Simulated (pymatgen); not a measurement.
# Ru₅Si₃: X-ray and neutron lines compared

Ru₅Si₃, orthorhombic, space group Pbam (No. 55); a = 5.247 Å, b = 9.782 Å and c = 4.023 Å (computed by DFT). The two patterns below are simulations from the same structure, for Cu Kα radiation (1.5418 Å) and neutrons of 1.909 Å (without magnetic scattering). The axis Q = 4π sin θ/λ doesn’t depend on the wavelength, so lines of the same planes stand at the same place.

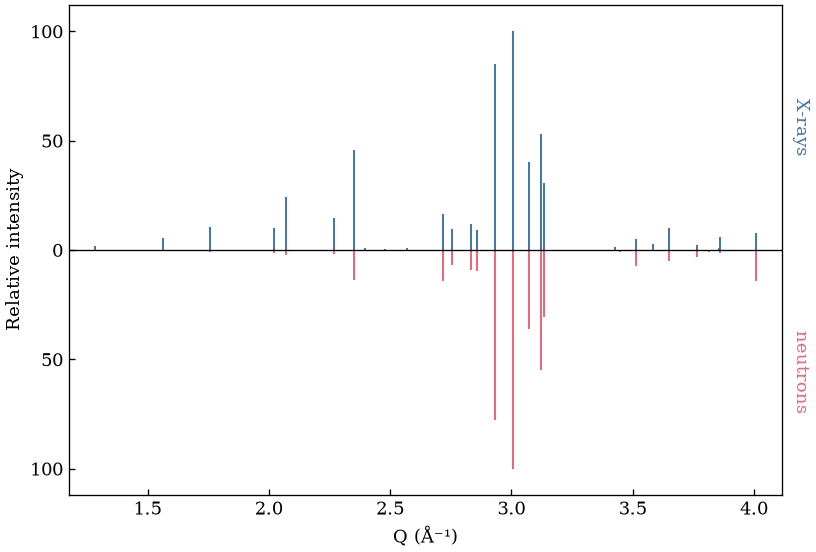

(041), at d = 2.090 Å, is the strongest line with both in the range shown. (121) goes from 46 % with X-rays to 14 % with neutrons. X-rays scatter from electrons, so Ru with 44 of them outweighs Si with 14, and the atoms' scattering falls off towards high Q. Neutrons scatter from nuclei, without such a fall-off, and with scattering lengths that have nothing to do with the number of electrons: 7.0 fm for Ru and 4.1 fm for Si. Both patterns are scaled to their strongest line in the range shown; lines under about 0.5 % are missing. Whether Ru₅Si₃ takes this structure at room conditions isn't tested here.

Measured cost of the runs behind these results (pymatgen, Si3Ru5), all on 1 thread of Arm Neoverse V2, shared host:

| run | wall time |
| --- | --- |
| X-ray powder pattern | 1.3 s |
| neutron powder pattern | 1.3 s |
